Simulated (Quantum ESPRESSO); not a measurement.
# GaP (F-43m): zone-centre phonons

Which modes does GaP (F-43m) have at the zone centre?

Program: Quantum ESPRESSO 7.5. Level of theory: DFT LDA, scalar-relativistic, plane waves, PseudoDojo norm-conserving pseudopotentials. Results are calculated unless marked as measured.

**What experiment says.**

For GaP, zinc blende (literature value (Ref. 21), 300 K), “Temperature dependence of the optical phonon reflection band in GaP” (2021, arxiv:2105.06662) quotes earlier work: Raman mode (TO at Gamma) 367.3 cm⁻¹; infrared mode (TO at Gamma) 366.3 ± 0.3 cm⁻¹.

### 1. Starting point

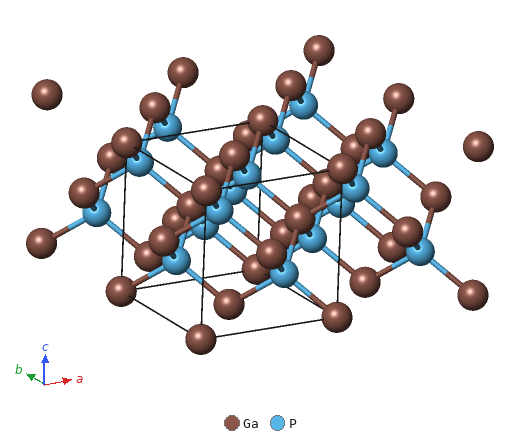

The cell as given, slightly off an axis (gallium brown, phosphorus blue). 2×2×1 cells are drawn. This picture shows the conventional cell, with its axes. Bonds to atoms that aren't drawn are left out. Some periodic images of atoms are drawn too.

### 2. A first look

Before anything dear is run, a loose run with smearing shows whether this is a metal and how far the cell is from rest.

probe.in

```
&CONTROL
  calculation = 'scf'
  prefix      = 'x'
  outdir      = './tmp'
  pseudo_dir  = './pseudo'
  tprnfor     = .true.
  tstress     = .true.
  verbosity   = 'high'
/
&SYSTEM
  ibrav       = 0
  nat         = 2
  ntyp        = 2
  ecutwfc     = 80.0
  occupations = 'smearing'
  smearing    = 'gaussian'
  degauss     = 0.01
/
&ELECTRONS
  conv_thr         = 1.0d-07
  mixing_beta      = 0.7
  electron_maxstep = 100
/
ATOMIC_SPECIES
 Ga     69.7230  Ga.upf
 P      30.9738  P.upf
CELL_PARAMETERS angstrom
     0.000000000    2.725250000    2.725250000
     2.725250000    0.000000000    2.725250000
     2.725250000    2.725250000    0.000000000
ATOMIC_POSITIONS crystal
 Ga     0.000000000   0.000000000   0.000000000
 P      0.250000000   0.250000000   0.250000000
K_POINTS automatic
 6 6 6 0 0 0
```

Run with:

```sh
> OMP_NUM_THREADS=1 mpirun -n 4 pw.x -nk 4 -in probe.in > probe.out
```

Log:

```text
[banners, grids, parts of the stress and lines that vanish by symmetry left out]
Program PWSCF v.7.5
     Message from routine setup:
     using ibrav=0 with symmetry is DISCOURAGED, use correct ibrav instead
[...]
kinetic-energy cutoff     =      80.0000  Ry
     charge density cutoff     =     320.0000  Ry
     scf convergence threshold =      1.0E-07
[...]
Exchange-correlation= SLA  PW   NOGX NOGC
                           (   1   4   0   0   0   0   0)
[...]
24 Sym. Ops. (no inversion) found
[...]
(     0          1          0      )
                  (     0          0          1      )
[...]
( -0.0000000  1.0000000  0.0000000 )
                  ( -0.0000000  0.0000000  1.0000000 )
[...]
(     1          0         -1      )
                  (     0          0         -1      )
[...]
(  0.0000000  1.0000000 -0.0000000 )
[...]
(     1         -1          0      )
                  (     0         -1          0      )
[...]
(  0.0000000 -0.0000000  1.0000000 )
                  (  0.0000000 -1.0000000  0.0000000 )
[...]
number of k points=    16  Gaussian smearing, width (Ry)=  0.0100
[...]
End of self-consistent calculation
[...]
the Fermi energy is     8.2343 ev
!    total energy              =    -166.69658619 Ry
[...]
convergence has been achieved in   6 iterations
[...]
atom    1 type  1   force =    -0.00000000    0.00000000    0.00000000
     atom    2 type  2   force =     0.00000000   -0.00000000   -0.00000000
[...]
Total force =     0.000000     Total SCF correction =     0.000000
[...]
total   stress  (Ry/bohr**3)                   (kbar)     P=      -29.11
[...]
XML data file, charge density, pseudopotentials, collected wavefunctions

   JOB DONE.
```

Elapsed: 6.5 s, on 4 MPI ranks of AMD EPYC (Zen 3), shared host.

This step gave:

```
volume per atom   : 20.24 Å³
pressure          : -2.911 GPa
gap on the k-mesh : 1.498 eV
```

A gap of 1.5 eV opens on this mesh, so the crystal is taken as an insulator; the start stands at -2.9 GPa.

### 3. Relaxation

The relaxation runs at a cutoff a fifth above that of the response, since stress converges more slowly with the basis than frequencies do. Forces and stress are brought to rest with tight thresholds.

relax.in

```
&CONTROL
  calculation   = 'vc-relax'
  prefix        = 'x'
  outdir        = './tmp'
  pseudo_dir    = './pseudo'
  tprnfor       = .true.
  tstress       = .true.
  forc_conv_thr = 2.0d-05
  etot_conv_thr = 1.0d-07
  nstep         = 40
/
&SYSTEM
  ibrav       = 0
  nat         = 2
  ntyp        = 2
  ecutwfc     = 96
  occupations = 'fixed'
  nbnd        = 11
/
&ELECTRONS
  conv_thr         = 1.0d-11
  mixing_beta      = 0.7
  electron_maxstep = 100
/
&IONS
/
&CELL
  press_conv_thr = 0.2
/
ATOMIC_SPECIES
 Ga     69.7230  Ga.upf
 P      30.9738  P.upf
CELL_PARAMETERS angstrom
     0.000000000    2.725250000    2.725250000
     2.725250000    0.000000000    2.725250000
     2.725250000    2.725250000    0.000000000
ATOMIC_POSITIONS crystal
 Ga     0.000000000   0.000000000   0.000000000
 P      0.250000000   0.250000000   0.250000000
K_POINTS automatic
 8 8 8 0 0 0
```

Run with:

```sh
> OMP_NUM_THREADS=1 mpirun -n 4 pw.x -nk 4 -in relax.in > relax.out
```

Log:

```text
[banners, grids, parts of the stress and lines that vanish by symmetry left out]
[banner, memory and clock lines left out]
Program PWSCF v.7.5

[...]
kinetic-energy cutoff     =      96.0000  Ry
     charge density cutoff     =     384.0000  Ry
     scf convergence threshold =      1.0E-11
[...]
energy convergence thresh.=      1.0E-07
     force convergence thresh. =      2.0E-05
     press convergence thresh. =      2.0E-01
     Exchange-correlation= SLA  PW   NOGX NOGC
                           (   1   4   0   0   0   0   0)
[...]
24 Sym. Ops. (no inversion) found
[...]
number of k points=    29
[...]
End of self-consistent calculation
[...]
highest occupied, lowest unoccupied level (ev):     7.3597    8.8595
!    total energy              =    -166.69775683 Ry
[...]
convergence has been achieved in  11 iterations
[...]
atom    1 type  1   force =     0.00000000    0.00000000    0.00000000
     atom    2 type  2   force =     0.00000000    0.00000000    0.00000000
     Total force =     0.000000     Total SCF correction =     0.000000
[...]
total   stress  (Ry/bohr**3)                   (kbar)     P=      -29.10
[...]
number of bfgs steps    =   0
[...]
CELL_PARAMETERS (angstrom)
[...]
ATOMIC_POSITIONS (crystal)
Ga               0.0000000000        0.0000000000        0.0000000000
P                0.2500000000        0.2500000000        0.2500000000
[...]
New effective cutoffs (rho, wfc):  386.36   96.94
[...]
End of self-consistent calculation
[...]
highest occupied, lowest unoccupied level (ev):     7.5559    9.0336
!    total energy              =    -166.69839488 Ry
[...]
convergence has been achieved in   7 iterations
[...]
atom    1 type  1   force =     0.00000000    0.00000000    0.00000000
     atom    2 type  2   force =    -0.00000000   -0.00000000   -0.00000000
     Total force =     0.000000     Total SCF correction =     0.000000
[...]
total   stress  (Ry/bohr**3)                   (kbar)     P=      -17.27
[...]
number of bfgs steps    =   1
[...]
CELL_PARAMETERS (angstrom)
[...]
ATOMIC_POSITIONS (crystal)
Ga               0.0000000000        0.0000000000        0.0000000000
P                0.2500000000        0.2500000000        0.2500000000
[...]
New effective cutoffs (rho, wfc):  391.89   98.32
[...]
End of self-consistent calculation
[...]
highest occupied, lowest unoccupied level (ev):     7.8428    9.2779
!    total energy              =    -166.69871299 Ry
[...]
convergence has been achieved in   9 iterations
[...]
atom    1 type  1   force =     0.00000000   -0.00000000   -0.00000000
     atom    2 type  2   force =    -0.00000000    0.00000000    0.00000000
     Total force =     0.000000     Total SCF correction =     0.000000
[...]
total   stress  (Ry/bohr**3)                   (kbar)     P=        1.16
[...]
number of bfgs steps    =   2
[...]
CELL_PARAMETERS (angstrom)
[...]
ATOMIC_POSITIONS (crystal)
[...]
New effective cutoffs (rho, wfc):  391.54   98.24
[...]
End of self-consistent calculation
[...]
highest occupied, lowest unoccupied level (ev):     7.8248    9.2627
!    total energy              =    -166.69871431 Ry
[...]
convergence has been achieved in   7 iterations
[...]
atom    1 type  1   force =     0.00000000    0.00000000    0.00000000
     atom    2 type  2   force =    -0.00000000   -0.00000000   -0.00000000
     Total force =     0.000000     Total SCF correction =     0.000000
[...]
total   stress  (Ry/bohr**3)                   (kbar)     P=       -0.04
[...]
number of bfgs steps    =   3
[...]
small trust_radius: resetting bfgs history
[...]
CELL_PARAMETERS (angstrom)
[...]
ATOMIC_POSITIONS (crystal)
[...]
New effective cutoffs (rho, wfc):  391.55   98.24
[...]
End of self-consistent calculation
[...]
highest occupied, lowest unoccupied level (ev):     7.8251    9.2629
!    total energy              =    -166.69871431 Ry
[...]
convergence has been achieved in   4 iterations
[...]
atom    1 type  1   force =     0.00000000    0.00000000    0.00000000
     atom    2 type  2   force =     0.00000000   -0.00000000   -0.00000000
     Total force =     0.000000     Total SCF correction =     0.000000
[...]
total   stress  (Ry/bohr**3)                   (kbar)     P=       -0.02
[...]
bfgs converged in   5 scf cycles and   4 bfgs steps
[...]
End of BFGS Geometry Optimization
     Final enthalpy           =    -166.6987143098 Ry
     File ./tmp/x.bfgs deleted, as requested
[...]
CELL_PARAMETERS (angstrom)
[...]
ATOMIC_POSITIONS (crystal)
Ga              -0.0000000000        0.0000000000       -0.0000000000
P                0.2500000000        0.2500000000        0.2500000000
[...]
Final scf calculation at the relaxed structure.
[...]
kinetic-energy cutoff     =      96.0000  Ry
     charge density cutoff     =     384.0000  Ry
     scf convergence threshold =      1.0E-13
[...]
press convergence thresh. =      2.0E-01
     Exchange-correlation= SLA  PW   NOGX NOGC
                           (   1   4   0   0   0   0   0)
[...]
24 Sym. Ops. (no inversion) found
[...]
number of k points=    29
[...]
End of self-consistent calculation
[...]
highest occupied, lowest unoccupied level (ev):     7.8251    9.2629
!    total energy              =    -166.69871222 Ry
[...]
convergence has been achieved in  12 iterations
[...]
atom    1 type  1   force =     0.00000000   -0.00000000   -0.00000000
     atom    2 type  2   force =    -0.00000000    0.00000000    0.00000000
     Total force =     0.000000     Total SCF correction =     0.000000
[...]
total   stress  (Ry/bohr**3)                   (kbar)     P=       -0.02
[...]
XML data file, charge density, pseudopotentials, collected wavefunctions
```

It took 77 s on 4 MPI ranks; 5.1 min of CPU time.

The steps of the relaxation:

| step | energy less that of the first step (eV) | largest force (eV/Å) | pressure (GPa) | volume (Å³) |
| --- | --- | --- | --- | --- |
| 1 | 0.0000 | 0.0000 | -2.91 | 40.48 |
| 2 | -0.0087 | 0.0000 | -1.73 | 39.88 |
| 3 | -0.0130 | 0.0000 | 0.12 | 39.04 |
| 4 | -0.0130 | 0.0000 | 0.00 | 39.09 |
| 5 | -0.0130 | 0.0000 | 0.00 | 39.09 |
| 6 | -0.0130 | 0.0000 | 0.00 | 39.09 |

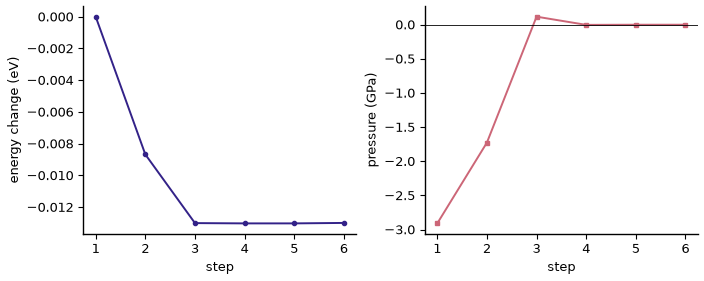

Energy and pressure along the relaxation.

| conventional cell, symmetrised | before | after | change |
| --- | --- | --- | --- |
| a (Å) | 5.451 | 5.387 | -1.2 % |
| b (Å) | 5.451 | 5.387 | -1.2 % |
| c (Å) | 5.451 | 5.387 | -1.2 % |
| volume (Å³/atom) | 20.24 | 19.55 | -3.4 % |

The relaxed structure:

```
CELL_PARAMETERS angstrom
0.00000 2.69373 2.69373
2.69373 0.00000 2.69373
2.69373 2.69373 0.00000
ATOMIC_POSITIONS crystal
Ga 0.00000 0.00000 0.00000
P 0.25000 0.25000 0.25000
```

The last row of the table of steps is pw.x's closing run on a basis chosen anew for the final cell, so its energy can jump.

Numbers from this step:

* volume per atom: 19.55 Å³
* pressure: -0.002 GPa
* gap on the k-mesh: 1.438 eV

The volume changes by -3.4 % from the cell with which this run began.

### 4. Ground state

The response is built on this ground state, so it is converged far tighter than an energy would need. With a gap, occupations are fixed, which also allows the response to an electric field.

scf.in

```
&CONTROL
  calculation = 'scf'
  prefix      = 'x'
  outdir      = './tmp'
  pseudo_dir  = './pseudo'
  tprnfor     = .true.
  tstress     = .true.
/
&SYSTEM
  ibrav       = 0
  nat         = 2
  ntyp        = 2
  ecutwfc     = 80.0
  occupations = 'fixed'
  nbnd        = 11
/
&ELECTRONS
  conv_thr         = 1.0d-12
  mixing_beta      = 0.7
  electron_maxstep = 100
/
ATOMIC_SPECIES
 Ga     69.7230  Ga.upf
 P      30.9738  P.upf
CELL_PARAMETERS angstrom
     0.000000000    2.693731027    2.693731027
     2.693731027    0.000000000    2.693731027
     2.693731027    2.693731027    0.000000000
ATOMIC_POSITIONS crystal
 Ga     0.000000000   0.000000000   0.000000000
 P      0.250000000   0.250000000   0.250000000
K_POINTS automatic
 8 8 8 0 0 0
```

Run with:

```sh
> OMP_NUM_THREADS=1 mpirun -n 4 pw.x -nk 4 -in scf.in > scf.out
```

Log:

```text
[banners, grids, parts of the stress and lines that vanish by symmetry left out]
[banner, memory and clock lines left out]
Program PWSCF v.7.5

[...]
kinetic-energy cutoff     =      80.0000  Ry
     charge density cutoff     =     320.0000  Ry
     scf convergence threshold =      1.0E-12
[...]
Exchange-correlation= SLA  PW   NOGX NOGC
                           (   1   4   0   0   0   0   0)
[...]
24 Sym. Ops. (no inversion) found
[...]
number of k points=    29
[...]
End of self-consistent calculation
[...]
highest occupied, lowest unoccupied level (ev):     7.8252    9.2629
!    total energy              =    -166.69867242 Ry
[...]
convergence has been achieved in  10 iterations
[...]
atom    1 type  1   force =     0.00000000   -0.00000000    0.00000000
     atom    2 type  2   force =    -0.00000000    0.00000000   -0.00000000
     Total force =     0.000000     Total SCF correction =     0.000000
[...]
total   stress  (Ry/bohr**3)                   (kbar)     P=       -0.29
[...]
XML data file, charge density, pseudopotentials, collected wavefunctions
```

Elapsed: 17 s, on 4 MPI ranks; 66 s of CPU time.

Numbers from this step:

```
pressure : -0.02900 GPa
```

The cell stands at -0.029 GPa, close enough for phonons.

(Part 1 of 2 ends here.)

[Host names and launcher messages were left out of these logs when they were recorded.]

[Logs are printed without paths, hosts, clocks, repeated set-up lines and the standing remarks that a program may print on its own settings, such as how far it seeks lower states.]

[Hosts, paths, dates, database ids (printed as entryN), source tags and the programs' standing remarks are cut or masked in the printed files.]
